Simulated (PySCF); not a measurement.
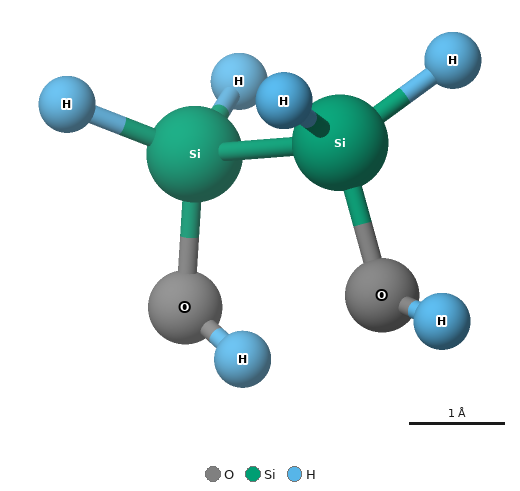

*The structure as given in the input (ball-and-stick view, seen at a tilt).*

Run report: Si₂H₆O₂, property calculation

The run: property calculation of Si₂H₆O₂, SMILES O[SiH2][SiH2]O. Method and program: M06-2X/cc-pVDZ, RKS (PySCF 2.14.0).

The geometry comes from this level: PBE0-D4/def2-TZVP.

What the program printed
```
PySCF version 2.14.0

[INPUT] num. atoms = 10
[INPUT] num. electrons = 50
[INPUT] charge = 0
[INPUT] spin (= nelec alpha-beta = 2S) = 0
[INPUT] symmetry False subgroup None
[INPUT] Mole.unit = bohr
[INPUT] Symbol           X                Y                Z      unit          X                Y                Z       unit  Magmom
[INPUT]  1 O     -1.158200107174   0.253600240675  -1.266099869657 AA   -2.188681000000   0.479235000000  -2.392582000000 Bohr   0.0
[INPUT]  2 Si    -0.972100123992   0.423299963736   0.381200212367 AA   -1.837003000000   0.799921000000   0.720364000000 Bohr   0.0
[INPUT]  3 Si     1.219099937315  -0.412800029517   0.593399744769 AA    2.303765000000  -0.780079000000   1.121363000000 Bohr   0.0
[INPUT]  4 O      1.705400035543  -0.693399949848  -0.960300001365 AA    3.222739000000  -1.310336000000  -1.814704000000 Bohr   0.0
[INPUT]  5 H     -1.981399818379   0.534700233470  -1.667999906984 AA   -3.744303000000   1.010437000000  -3.152063000000 Bohr   0.0
[INPUT]  6 H     -2.011900005285  -0.352899815127   1.116799928077 AA   -3.801940000000  -0.666884000000   2.110446000000 Bohr   0.0
[INPUT]  7 H     -1.135199948878   1.849599767164   0.786600227767 AA   -2.145217000000   3.495237000000   1.486459000000 Bohr   0.0
[INPUT]  8 H      1.260800159890  -1.669100066406   1.391200008205 AA    2.382567000000  -3.154142000000   2.628987000000 Bohr   0.0
[INPUT]  9 H      2.137999759584   0.558800022010   1.244999986726 AA    4.040234000000   1.055979000000   2.352709000000 Bohr   0.0
[INPUT] 10 H      1.018699998362  -0.543099863339  -1.616899909612 AA    1.925064000000  -1.026310000000  -3.055498000000 Bohr   0.0

nuclear repulsion = 228.887765828767
number of shells = 38
number of NR pGTOs = 176
number of NR cGTOs = 94
basis = cc-pvdz
ecp = {}

******** <class 'pyscf.dft.rks.RKS'> ********
method = RKS
initial guess = minao
damping factor = 0
level_shift factor = 0
DIIS = <class 'pyscf.scf.diis.CDIIS'>
diis_start_cycle = 1
diis_space = 8
diis_damp = 0
SCF conv_tol = 1e-10
SCF conv_tol_grad = None
SCF max_cycles = 50
direct_scf = True
direct_scf_tol = 1e-13
XC library pyscf.dft.libxc version 7.0.0
    S. Lehtola, C. Steigemann, M. J.T. Oliveira, and M. A.L. Marques.,  SoftwareX 7, 1–5 (2018)
XC functionals = m06-2x
    Y. Zhao and D. G. Truhlar.,  Theor. Chem. Acc. 120, 215 (2008)
    Y. Zhao and D. G. Truhlar.,  Theor. Chem. Acc. 120, 215 (2008)
radial grids:
    Treutler-Ahlrichs [JCP 102, 346 (1995); DOI:10.1063/1.469408] (M4) radial grids

becke partition: Becke, JCP 88, 2547 (1988); DOI:10.1063/1.454033
pruning grids: <function nwchem_prune>
grids dens level: 0
symmetrized grids: False
atomic radii adjust function: <function treutler_atomic_radii_adjust>
small_rho_cutoff = 0
Set gradient conv threshold to 1e-05
Initial guess from minao.
tot grids = 9144
init E= -732.96929806269
  HOMO = -0.29980319373709  LUMO = -0.0561025283815288  gap/eV = 6.63143
cycle= 1 E= -732.694567718854  delta_E= 0.275  |g|= 0.85  |ddm|= 2.47
  HOMO = -0.237870611194326  LUMO = 0.0180761315734439  gap/eV = 6.96467
cycle= 2 E= -732.602860647853  delta_E= 0.0917  |g|= 1.12  |ddm|= 1.39
  HOMO = -0.32638586149053  LUMO = 0.0118264940605037  gap/eV = 9.20323
cycle= 3 E= -732.832615759925  delta_E= -0.23  |g|= 0.0488  |ddm|= 0.835
  HOMO = -0.3248015547936  LUMO = 0.0170724449845894  gap/eV = 9.30287
cycle= 4 E= -732.833161517118  delta_E= -0.000546  |g|= 0.015  |ddm|= 0.0521
  HOMO = -0.325393517308953  LUMO = 0.0173439222605714  gap/eV = 9.32636
cycle= 5 E= -732.833193602865  delta_E= -3.21e-05  |g|= 0.0101  |ddm|= 0.0168
  HOMO = -0.325414847330328  LUMO = 0.0172733368096387  gap/eV = 9.32502
cycle= 6 E= -732.833212184323  delta_E= -1.86e-05  |g|= 0.000938  |ddm|= 0.00714
  HOMO = -0.32539887982855  LUMO = 0.0173246545829024  gap/eV = 9.32598
cycle= 7 E= -732.83321249117  delta_E= -3.07e-07  |g|= 0.000163  |ddm|= 0.00132
  HOMO = -0.325435566027098  LUMO = 0.0173080475904555  gap/eV = 9.32653
cycle= 8 E= -732.833212503478  delta_E= -1.23e-08  |g|= 4.96e-05  |ddm|= 0.000304
  HOMO = -0.325425694479217  LUMO = 0.0173170173441677  gap/eV = 9.32650
cycle= 9 E= -732.833212504671  delta_E= -1.19e-09  |g|= 9.1e-06  |ddm|= 9.51e-05
  HOMO = -0.325426984423808  LUMO = 0.0173164671191692  gap/eV = 9.32652
cycle= 10 E= -732.833212504748  delta_E= -7.72e-11  |g|= 2.02e-06  |ddm|= 2.89e-05
  HOMO = -0.325426759067534  LUMO = 0.0173166143447259  gap/eV = 9.32652
```

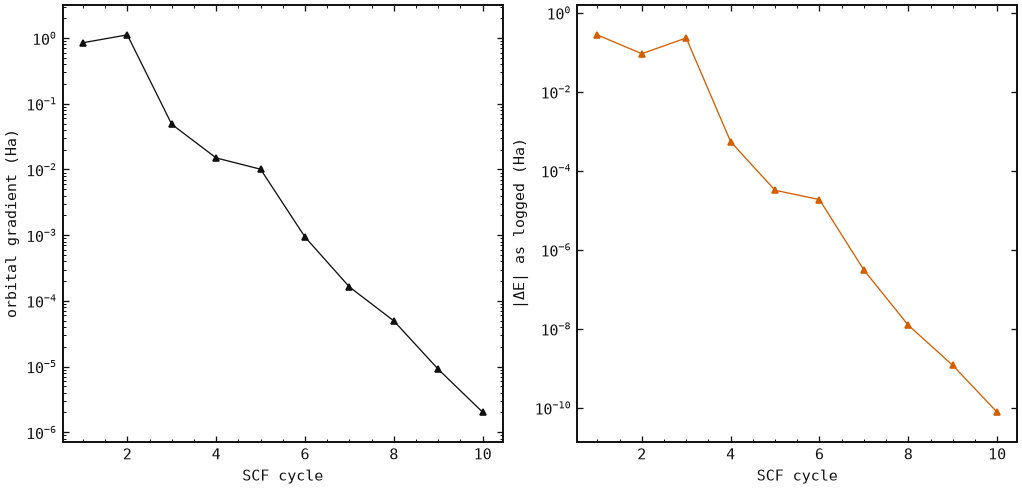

*Convergence of the self-consistent field: orbital gradient and size of the energy change against the SCF cycle.*

The residual falls almost steadily, with no more than small rises.

```
Extra cycle  E= -732.833212504753  delta_E= -4.66e-12  |g|= 9.91e-07  |ddm|= 4.91e-06
converged SCF energy = -732.833212504753
Final energy -732.8332125047531
**** SCF Summaries ****
Total Energy =                        -732.833212504753078
Nuclear Repulsion Energy =             228.887765828767300
One-electron Energy =                -1469.474290016705481
Two-electron Energy =                  507.753311683185132
Two-electron Coulomb Energy =          568.882852702181822
DFT Exchange-Correlation Energy =      -61.129541018996690
HOMO-LUMO gap [eV] =                     9.326522239718006
**** MO energy ****
MO #1   energy= -67.1710225825918  occ= 2
MO #2   energy= -67.1657255432846  occ= 2
MO #3   energy= -19.693396638032   occ= 2
MO #4   energy= -19.672907355214   occ= 2
MO #5   energy= -5.5425064140817   occ= 2
MO #6   energy= -5.5369098243859   occ= 2
MO #7   energy= -3.87680926755657  occ= 2
MO #8   energy= -3.87428506017217  occ= 2
MO #9   energy= -3.87406164668723  occ= 2
MO #10  energy= -3.87097372250541  occ= 2
MO #11  energy= -3.86907790886976  occ= 2
MO #12  energy= -3.86866874362308  occ= 2
MO #13  energy= -1.1272073513258   occ= 2
MO #14  energy= -1.10774319454385  occ= 2
MO #15  energy= -0.660260063749319 occ= 2
MO #16  energy= -0.625614057626017 occ= 2
MO #17  energy= -0.544858388704004 occ= 2
MO #18  energy= -0.521503231167671 occ= 2
MO #19  energy= -0.456570304749724 occ= 2
MO #20  energy= -0.444777801072293 occ= 2
MO #21  energy= -0.433531503830029 occ= 2
MO #22  energy= -0.429922658037971 occ= 2
MO #23  energy= -0.369595275277928 occ= 2
MO #24  energy= -0.351710468913316 occ= 2
MO #25  energy= -0.325426759067534 occ= 2
MO #26  energy= 0.0173166143447259 occ= 0
MO #27  energy= 0.0696051253161381 occ= 0
MO #28  energy= 0.0800037235392197 occ= 0
MO #29  energy= 0.0993747398075699 occ= 0
MO #30  energy= 0.118880013686989  occ= 0
MO #31  energy= 0.141582188012744  occ= 0
MO #32  energy= 0.147953861707781  occ= 0
MO #33  energy= 0.174910915036045  occ= 0
MO #34  energy= 0.223903067850564  occ= 0
MO #35  energy= 0.264204130421485  occ= 0
MO #36  energy= 0.299954349655033  occ= 0
MO #37  energy= 0.318665538211758  occ= 0
MO #38  energy= 0.346261969362224  occ= 0
MO #39  energy= 0.353735104281343  occ= 0
MO #40  energy= 0.381781002145505  occ= 0
MO #41  energy= 0.386794560735351  occ= 0
MO #42  energy= 0.430051546377441  occ= 0
MO #43  energy= 0.449214458369697  occ= 0
MO #44  energy= 0.461540405176838  occ= 0
MO #45  energy= 0.503489962500036  occ= 0
MO #46  energy= 0.51688626962609   occ= 0
MO #47  energy= 0.536142713623249  occ= 0
MO #48  energy= 0.548150092389644  occ= 0
MO #49  energy= 0.593348376333075  occ= 0
MO #50  energy= 0.605535047914867  occ= 0
MO #51  energy= 0.6657065347928    occ= 0
MO #52  energy= 0.702556931938088  occ= 0
MO #53  energy= 0.741892164481503  occ= 0
MO #54  energy= 0.853900775132856  occ= 0
MO #55  energy= 0.867188962739336  occ= 0
MO #56  energy= 0.900699321184714  occ= 0
MO #57  energy= 0.946792218885098  occ= 0
MO #58  energy= 1.00888009639775   occ= 0
MO #59  energy= 1.07490200607895   occ= 0
MO #60  energy= 1.09389916967442   occ= 0
MO #61  energy= 1.12126410273555   occ= 0
MO #62  energy= 1.13268618595665   occ= 0
MO #63  energy= 1.18144908932786   occ= 0
MO #64  energy= 1.26728320361012   occ= 0
MO #65  energy= 1.33404948323204   occ= 0
MO #66  energy= 1.36719477837019   occ= 0
MO #67  energy= 1.38996402827767   occ= 0
MO #68  energy= 1.452476960348     occ= 0
MO #69  energy= 1.47905304194984   occ= 0
MO #70  energy= 1.51109130479938   occ= 0
MO #71  energy= 1.53008255753956   occ= 0
MO #72  energy= 1.54508980108436   occ= 0
MO #73  energy= 1.57144522982243   occ= 0
MO #74  energy= 1.59582057971978   occ= 0
MO #75  energy= 1.60778388575112   occ= 0
MO #76  energy= 1.68531698560915   occ= 0
MO #77  energy= 1.88275230088318   occ= 0
MO #78  energy= 1.92487412166649   occ= 0
MO #79  energy= 1.93698829142966   occ= 0
MO #80  energy= 1.95338327994633   occ= 0
MO #81  energy= 2.00088447572253   occ= 0
MO #82  energy= 2.01283666712745   occ= 0
MO #83  energy= 2.18946400537279   occ= 0
MO #84  energy= 2.2043233084462    occ= 0
MO #85  energy= 2.75358511598108   occ= 0
MO #86  energy= 2.79140851085769   occ= 0
MO #87  energy= 2.87686944227026   occ= 0
MO #88  energy= 2.93749472535297   occ= 0
MO #89  energy= 2.97494910708651   occ= 0
MO #90  energy= 2.99703018276177   occ= 0
MO #91  energy= 3.09863384681749   occ= 0
MO #92  energy= 3.1317834820684    occ= 0
MO #93  energy= 3.68360021790417   occ= 0
MO #94  energy= 3.70666217189453   occ= 0
 ** Mulliken pop on meta-lowdin orthogonal AOs  **
 ** Mulliken pop  **
pop of  0 O 1s            1.99998
pop of  0 O 2s            1.62701
pop of  0 O 3s            0.00270
pop of  0 O 2px           1.61408
pop of  0 O 2py           1.86670
pop of  0 O 2pz           1.61668
pop of  0 O 3px           0.00432
pop of  0 O 3py           0.00430
pop of  0 O 3pz           0.00344
pop of  0 O 3dxy          0.00132
pop of  0 O 3dyz          0.00068
pop of  0 O 3dz^2         0.00195
pop of  0 O 3dxz          0.00118
pop of  0 O 3dx2-y2       0.00163
pop of  1 Si 1s           2.00000
pop of  1 Si 2s           1.99973
pop of  1 Si 3s           1.05647
pop of  1 Si 4s           0.00430
pop of  1 Si 2px          1.99992
pop of  1 Si 2py          1.99993
pop of  1 Si 2pz          1.99990
pop of  1 Si 3px          0.91774
pop of  1 Si 3py          0.85988
pop of  1 Si 3pz          0.47789
pop of  1 Si 4px          0.00913
pop of  1 Si 4py          0.01143
pop of  1 Si 4pz          0.00941
pop of  1 Si 3dxy         0.00632
pop of  1 Si 3dyz         0.01402
pop of  1 Si 3dz^2        0.01046
pop of  1 Si 3dxz         0.01006
pop of  1 Si 3dx2-y2      0.00865
pop of  2 Si 1s           2.00000
pop of  2 Si 2s           1.99973
pop of  2 Si 3s           1.03446
pop of  2 Si 4s           0.00496
pop of  2 Si 2px          1.99992
pop of  2 Si 2py          1.99993
pop of  2 Si 2pz          1.99991
pop of  2 Si 3px          0.83473
pop of  2 Si 3py          0.84882
pop of  2 Si 3pz          0.53315
pop of  2 Si 4px          0.01296
pop of  2 Si 4py          0.01266
pop of  2 Si 4pz          0.00997
pop of  2 Si 3dxy         0.00698
pop of  2 Si 3dyz         0.01810
pop of  2 Si 3dz^2        0.01083
pop of  2 Si 3dxz         0.00855
pop of  2 Si 3dx2-y2      0.00776
pop of  3 O 1s            1.99998
pop of  3 O 2s            1.62395
pop of  3 O 3s            0.00179
pop of  3 O 2px           1.71389
pop of  3 O 2py           1.87630
pop of  3 O 2pz           1.49861
pop of  3 O 3px           0.00367
pop of  3 O 3py           0.00423
pop of  3 O 3pz           0.00395
pop of  3 O 3dxy          0.00140
pop of  3 O 3dyz          0.00047
pop of  3 O 3dz^2         0.00112
pop of  3 O 3dxz          0.00278
pop of  3 O 3dx2-y2       0.00197
pop of  4 H 1s            0.63919
pop of  4 H 2s            0.01118
pop of  4 H 2px           0.00161
pop of  4 H 2py           0.00182
pop of  4 H 2pz           0.00156
pop of  5 H 1s            1.11025
pop of  5 H 2s            0.00472
pop of  5 H 2px           0.00222
pop of  5 H 2py           0.00122
pop of  5 H 2pz           0.00086
pop of  6 H 1s            1.11036
pop of  6 H 2s            0.00471
pop of  6 H 2px           0.00013
pop of  6 H 2py           0.00385
pop of  6 H 2pz           0.00032
pop of  7 H 1s            1.10990
pop of  7 H 2s            0.00500
pop of  7 H 2px           0.00010
pop of  7 H 2py           0.00335
pop of  7 H 2pz           0.00100
pop of  8 H 1s            1.10444
pop of  8 H 2s            0.00493
pop of  8 H 2px           0.00198
pop of  8 H 2py           0.00180
pop of  8 H 2pz           0.00064
pop of  9 H 1s            0.63493
pop of  9 H 2s            0.01356
pop of  9 H 2px           0.00183
pop of  9 H 2py           0.00205
pop of  9 H 2pz           0.00171
 ** Mulliken atomic charges  **
charge of    0O =     -0.74598
charge of    1Si =      0.60477
charge of    2Si =      0.65659
charge of    3O =     -0.73411
charge of    4H =      0.34464
charge of    5H =     -0.11928
charge of    6H =     -0.11937
charge of    7H =     -0.11936
charge of    8H =     -0.11379
charge of    9H =      0.34591
Dipole moment(X, Y, Z, Debye): -2.52887,  0.92276, -0.20676
Traceless quadrupole moment (Debye*A):

IAO charges [-0.8079  0.6856  0.7515 -0.802   0.3732 -0.1455 -0.1455 -0.1456 -0.1397
  0.3758]
```

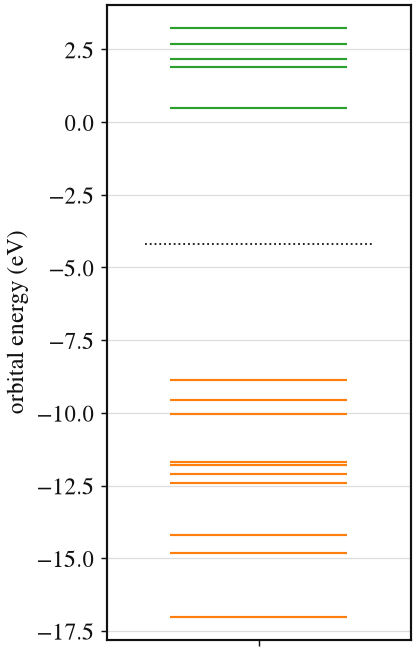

*Orbital energies near the frontier; the dotted line parts filled from empty levels, and levels within 0.02 eV of each other stand side by side.*

Highest filled −8.86 eV, lowest empty 0.47 eV, 9.33 eV apart.

This output came from the following input.

Input file (run.py)
```python
import numpy
from pyscf import gto, scf, dft, lo

mol = gto.Mole()
mol.atom = '''
O     -2.188681     0.479235    -2.392582
Si    -1.837003     0.799921     0.720364
Si     2.303765    -0.780079     1.121363
O      3.222739    -1.310336    -1.814704
H     -3.744303     1.010437    -3.152063
H     -3.801940    -0.666884     2.110446
H     -2.145217     3.495237     1.486459
H      2.382567    -3.154142     2.628987
H      4.040234     1.055979     2.352709
H      1.925064    -1.026310    -3.055498
'''
mol.verbose = 4
mol.unit = 'bohr'
mol.basis = 'cc-pvdz'
mol.max_memory = 1860
mol.spin = 0
mol.build()

calc0 = dft.RKS(mol)
calc0.xc = 'm06-2x'
calc0.grids.level = 0
calc0.conv_tol = 1e-10
calc0.kernel()
if not calc0.converged:
    calc0 = calc0.newton().run(calc0.mo_coeff, calc0.mo_occ)

e_tot = calc0.e_tot
print('Final energy', e_tot)
calc0.analyze()
quad = calc0.quad_moment()
occ = calc0.mo_coeff[:, calc0.mo_occ > 0]
iaos = lo.vec_lowdin(lo.iao.iao(mol, occ), calc0.get_ovlp())
c = iaos.T @ calc0.get_ovlp() @ occ
pop_iao, q_iao = scf.hf.mulliken_pop(lo.iao.reference_mol(mol), (c * calc0.mo_occ[calc0.mo_occ > 0]) @ c.T, numpy.eye(c.shape[0]), verbose=0)
print('IAO charges', numpy.round(q_iao, 4))
```

Run as:
```bash
OMP_NUM_THREADS=1 python run.py
```

Summary

| quantity | value |
| --- | --- |
| outcome | converged |
| total energy | −732.833213 hartree |
| basis functions | 94 |
| HOMO | −8.86 eV |
| LUMO | 0.47 eV |
| dipole moment | 2.70 D |
| hardware | 1 thread of Intel Xeon (Emerald Rapids), 16 GiB of memory available, shared host |
| wall time | 2.7 s |
| peak memory | 0.23 GiB |
